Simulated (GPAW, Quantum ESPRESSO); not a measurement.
# X-ray absorption near the Ti K edge of TiNi beside the emission into the same level

TiNi, cubic, space group Pm3̄m (No. 221); a = 3.015 Å. The absorbing Ti atom has eight Ni at 2.61 Å and six Ti at 3.02 Å as nearest neighbours. GPAW gave the spectrum, with LDA and dipole transitions into the empty bands. The core level stays filled, so the final states are those of the ground state. Each line is drawn as a Gaussian of 0.94 eV full width that widens to 3.5 eV at 25 eV.

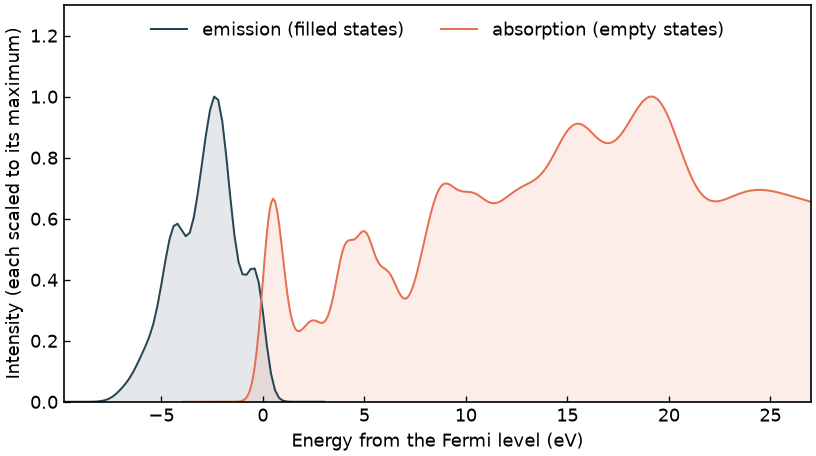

The emission is strongest 2.3 eV below the Fermi level, the absorption 19.1 eV above it. There is no gap on the mesh used, so the filled and empty parts meet. Both parts show the p character at the Ti atom: emission that of the filled bands, absorption that of the empty ones. Such bands belong to the neighbours as well. Quadrupole transitions into the 3d states, which add to the pre-edge, are left out. The run started from a magnetic order, but its moments vanished. The missing core hole would change the absorption, in the first few eV most of all.

Unless a measurement is named, the values are calculated.

Run times and hardware (LDA, spin-polarised, TiNi, 2 atoms), all on 4 MPI ranks of Arm Neoverse V2, shared host:

| program | run | k-mesh | cutoff | spectrum's k-mesh | empty bands | wall time |
| --- | --- | --- | --- | --- | --- | --- |
| Quantum ESPRESSO's pw.x | SCF | 9×9×9 | 42 Ry | – | – | 5.5 s |
| GPAW | core-level spectrum | 11×11×11 | 500 eV | 10×10×10 | 30 | – |

[This study's Quantum ESPRESSO runs used version 7.5.]
